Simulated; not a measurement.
# Zr_Zn in ZnO (P6_3mc), charge 0, part 2 of 2

One charge state (0) of a substitutional impurity in ZnO (P6_3mc), run in a cell of 72 host atoms with 1 Zn taken out and 1 Zr put in.

Plane-wave PAW DFT, r2SCAN; relaxation and single points of a defect supercell.

So far: Starting point; Geometry, r2SCAN.

### 3. Single point on the relaxed structure

Level of this step: plane-wave PAW DFT, r2SCAN; single point of a neutral defect supercell on the structure relaxed with r2SCAN; PAW set soft_1.

The relaxed structure is kept and the sampling changed to a 2×2×2 shifted mesh. This run also reports how far each state near the gap is spread.

The sampling is now a 2×2×2 shifted mesh.

q0.point/input.yaml reads:

```yaml
crystal:
  checkpoint: "../q0.relax.run"
  host: checkpoint
basis:
  ecutwfc: 500
  xc_grid: 2
hamiltonian:
  xc: r2scan
  pseudopotentials: { kind: paw, paw: { folder: soft_1 } }
kpoints:
  mp_grid: { grid: [2, 2, 2], shift: [0.5, 0.5, 0.5] }
scf:
  occupations: { method: fermi_dirac, width: 0.01 }
  max_iter: 100
output:
  forces: true
  eigenvalues: true
  charged_corrections:
    epsilon: [5.3, 5.3, 5.34]
    static_epsilon: [10.07, 10.07, 10.93]
    defect_position: [0.444444, 0.555556, 0.500209]
  eigenstates: { localisation: true }
  populations: true
  band_densities: [{ bands: [v1, v1] }, { bands: [c1, c1] }]
  write_density: true
  write_potential: true
  volumetric_format: npy
  elf: true
checkpoint:
  read: "../q0.relax.run"
  write: "../q0.point.run"
  compress: false
  write_wavefunctions: false
  write_every: 100000
```

Run with:

```console
> dft run input.yaml --threads 4 --pin off --max-ram 15073MiB --backend cpu --events-out ev --progress --plain --runs-dir out
```

Numbers of over 12 decimals in the logs are rounded to 6 here.

The log of the run:

```text
[...]
crystal.checkpoint: the structure is that of <dir>, a `relax` run, at its step 5: its result, under r2scan at a charge of 0 e; 72 atoms read, 0 with a starting moment; crystal.structure_sha256 for this input is
[...]
Crystal: 72 atoms, lattice volume = 850.248 Å³
Basis set: ecut = 500 eV, 21561 PW (Γ), exchange–correlation on 144×144×160 points (8 copies of the dense FFT grid, shifted against one another)
Bands: 396, of which v1, the nominal top of the filled ones, is band 324 counted from 1 (323 counted from 0)
Symmetry: 1 space group operations
[...]
k-points: 4 of 8 (time reversal used)
[...]
Stability of the state it starts from, as read at its close in the unpolarized treatment: not read negative (Ritz values of 1 − χ₀K, real part plus size of imaginary part, from 1.0 to 1.2, by its mixing steps under no symmetry)
[...]
SCF iter   7: F=-141089.277278 eV  HF=-141089.277278 eV  |F-HF|=5.57e-8  |Δ(HF+E_count)|=   1.49e-8  Δρ=3.36e-6  dr2=6.64e-8  dr2_τ=3.75e-9  ethr=1.54e-11  ⟨swp⟩=9.5  Hψ=11970  notcnv=0
SCF 1 converged in 7 iterations: F = -141089.277278 eV  dr2 = 6.64e-8
[...]
SCF converged after 7 iterations
Free energy (F): -141089.277278 eV
[...]
Internal energy: -141089.277278 eV  (E = F + TS)
E sigma→0 (E₀):  -141089.277278 eV
Fermi energy:    10.107832 eV
[...]
--- Forces (eV/Å), atoms counted from 1 ---
  atom   1  Zn    -0.00750313     0.00673840     0.00381081
  atom   2  Zn     0.01167648    -0.00409234    -0.00029504
  [... 8 atoms left out ...]
  atom  11  O      0.00109968    -0.03175240     0.01337597
  [... 2 atoms left out ...]
  atom  14  Zn    -0.01764059     0.00245136     0.01348466
  [... 18 atoms left out ...]
  atom  33  Zn     0.00752915    -0.00134415    -0.01209310
  [... 1 atom left out ...]
  atom  35  O     -0.05109473     0.00858975     0.00271150
  atom  36  O      0.02079752     0.00119470     0.02881331
  [... 1 atom left out ...]
  atom  38  Zr     0.07441364     0.03272651    -0.02305099
  [... 1 atom left out ...]
  atom  40  O     -0.00319191     0.00708014    -0.03591629
  [... 2 atoms left out ...]
  atom  43  O      0.00856783     0.00000744     0.02977228
  [... 1 atom left out ...]
  atom  45  Zn    -0.00864013    -0.00418995     0.00786732
  atom  46  Zn    -0.00028265     0.01188410     0.00834282
  [... 26 atoms left out ...]
  max |Σ_I F_I| component: 1.04e-2 eV/Å
--- Band table (eV) ---
[...]
[... further k-points left out ...]
--- Löwdin populations: 72 sites ---
  site symbol       q [e]
     0     Zn     10.5408
     1     Zn     10.5449
  [... 8 atoms left out ...]
    10      O      7.0328
  [... 2 atoms left out ...]
    13     Zn     10.5462
  [... 18 atoms left out ...]
    32     Zn     10.5422
  [... 1 atom left out ...]
    34      O      7.0354
    35      O      7.3050
  [... 1 atom left out ...]
    37     Zr     10.6886
  [... 1 atom left out ...]
    39      O      7.0325
  [... 2 atoms left out ...]
    42      O      7.0329
  [... 1 atom left out ...]
    44     Zn     10.5490
    45     Zn     10.5464
  [... 26 atoms left out ...]
  spilling = 0.008997 (of n_electrons = 648.000000)
--- Band densities, each state counted as filled ---
  window                                       electrons  max residual (eV)  cut levels
  bands: [v1, v1]                               2.000000             1.8e-9           0
  bands: [c1, c1]                               2.000000             1.3e-4           0
```

Wall time 3.6 min (4 threads of Arm Neoverse V1, shared host); peak memory 7.5 GiB.

In the SCF lines HF is the Harris–Foulkes energy and dr2 the Hartree energy of the density residual, in eV; the loop may stop once dr2 is under the threshold and the program's other checks hold. Hψ counts applications of the Hamiltonian.

Under r2SCAN at a 2×2×2 shifted mesh the largest force component on this structure is 0.07 eV/Å.

From eigenstates.tsv, first k-point; energies on the run's zero. The participation number counts the atoms that a state is spread over, of 72; bands count from 0.

| spin | band | energy (eV) | occupation | participation | largest share on | share |
| --- | --- | --- | --- | --- | --- | --- |
| both | 318 | 6.756 | 2.00 | 47.3 | O23 | 0.04 |
| both | 319 | 6.777 | 2.00 | 50.2 | O31 | 0.04 |
| both | 320 | 6.788 | 2.00 | 49.3 | O31 | 0.04 |
| both | 321 | 6.914 | 2.00 | 51.9 | O20 | 0.03 |
| both | 322 | 7.010 | 2.00 | 44.5 | O55 | 0.05 |
| both | 323 | 9.735 | 2.00 | 70.9 | O3 | 0.02 |
| both | 324 | 10.600 | 0.00 | 57.8 | Zn13 | 0.03 |
| both | 325 | 10.613 | 0.00 | 58.7 | Zn22 | 0.03 |
| both | 326 | 10.888 | 0.00 | 69.2 | Zr38 | 0.02 |
| both | 327 | 11.383 | 0.00 | 4.0 | Zr38 | 0.49 |
| both | 328 | 11.422 | 0.00 | 3.8 | Zr38 | 0.50 |

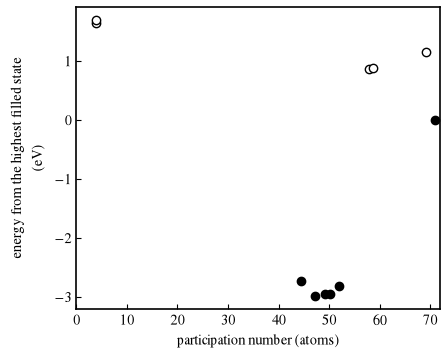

States next to the filling edge at the first k-point: energy against spread. Filled marks are occupied, open marks empty.

Under r2SCAN at the first k-point of a 2×2×2 shifted mesh, the highest filled state is spread over 71 of 72 atoms, and the lowest empty one, 0.86 eV above it, is spread over 58 of 72 atoms.

Löwdin populations of the atoms near the centre, and their excess over far atoms of the same element, which can also hold differences between inequivalent host sites (the log counts sites from 0):

| atom | distance from the centre (Å) | electrons | excess |
| --- | --- | --- | --- |
| Zr38 | 0.05 | 10.689 | - |
| O40 | 1.94 | 7.033 | -0.289 |
| O43 | 1.99 | 7.033 | -0.288 |
| O35 | 1.99 | 7.035 | -0.286 |
| O11 | 2.00 | 7.033 | -0.288 |
| O36 | 3.09 | 7.305 | -0.016 |
| Zn33 | 3.32 | 10.542 | -0.004 |
| Zn45 | 3.32 | 10.549 | 0.003 |

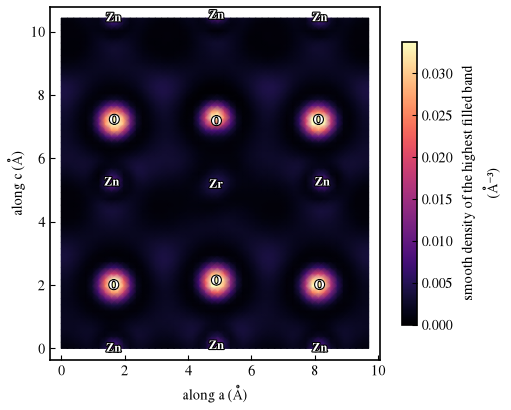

Smooth density of the highest filled band in the ac plane at fractional y = 0.556, through the centre, with atoms of Zn and O and Zr within 0.45 Å of it.

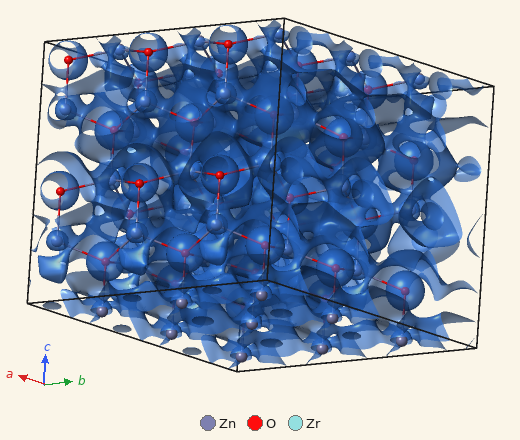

Surface of smooth density of the highest filled band = 0.002 Å⁻³, which holds about 70 % of the integral of its size.

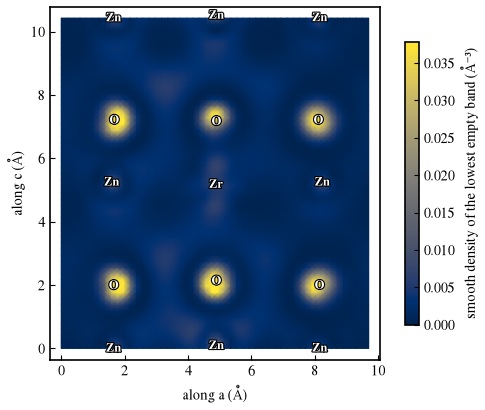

Smooth density of the lowest empty band in the ac plane at fractional y = 0.556, through the centre, with atoms of Zn and O and Zr within 0.45 Å of it.

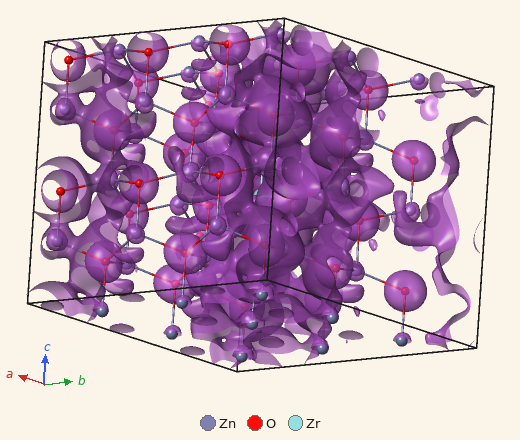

Surface of smooth density of the lowest empty band = 0.002 Å⁻³, which holds about 70 % of the integral of its size.

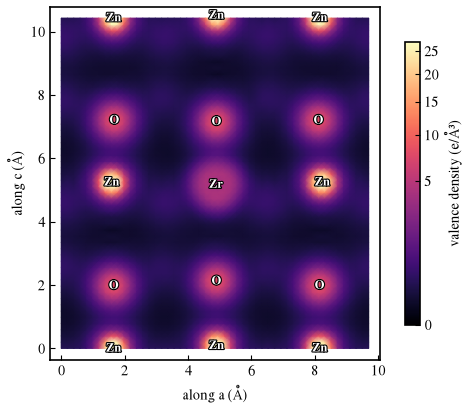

Valence density in the ac plane at fractional y = 0.556, through the centre, with atoms of Zn and O and Zr within 0.45 Å of it. It is the smooth field of the valence electrons, not physical close to the nuclei. The colour scale is stretched toward low values.

### 4. Results

| Property | Result |
| --- | --- |
| charge | 0 |
| total moment | none, the run has no spin polarisation |
| energy gained in the first finished relaxation of this state as set up | 1.73 eV, from the randomly displaced start |
| largest displacement from the ideal sites | 0.14 Å |
| neighbours of Zr38 | O 1.98, O 1.98, O 1.98, O 1.99, O 3.04, Zn 3.28, Zn 3.29, Zn 3.29, Zn 3.31, Zn 3.32, Zn 3.32, Zn 3.32, Zn 3.33, Zn 3.33 Å |
| move of Zr38 off its site | 0.05 Å |
| highest filled state at the first k-point | spread over 71 of 72 atoms |
| lowest empty state at the first k-point | 0.86 eV above it, spread over 58 of 72 atoms |

What this shows: At charge 0 the cell relaxes by 1.73 eV from its start (a figure that depends in part on that start) in its first finished relaxation; after the last one (r2SCAN) atoms stand up to 0.14 Å from the ideal sites; at the first k-point the highest filled state is spread over 71 of 72 atoms and the lowest empty one lies 0.86 eV above it. The energy fell by 1.729 eV from the randomly displaced start; against the sites as typed, O36 ends farthest off, by 0.14 Å, once the mean shift is taken out. Limits: r2SCAN makes the gap too small and tends to spread out bound carriers.

[Logs are printed without paths, hosts, clocks, repeated set-up lines and the standing remarks that a program may print on its own settings, such as how far it seeks lower states.]

[Hosts, paths, dates, database ids (printed as entryN), source tags and the programs' standing remarks are cut or masked in the printed files.]

[A defect's name tells the site on which it was built; relaxed atoms can leave that site.]

[For some hosts the program warned that the k-mesh of the response run may be too coarse for force constants and the static dielectric constant; such warnings are not shown here.]
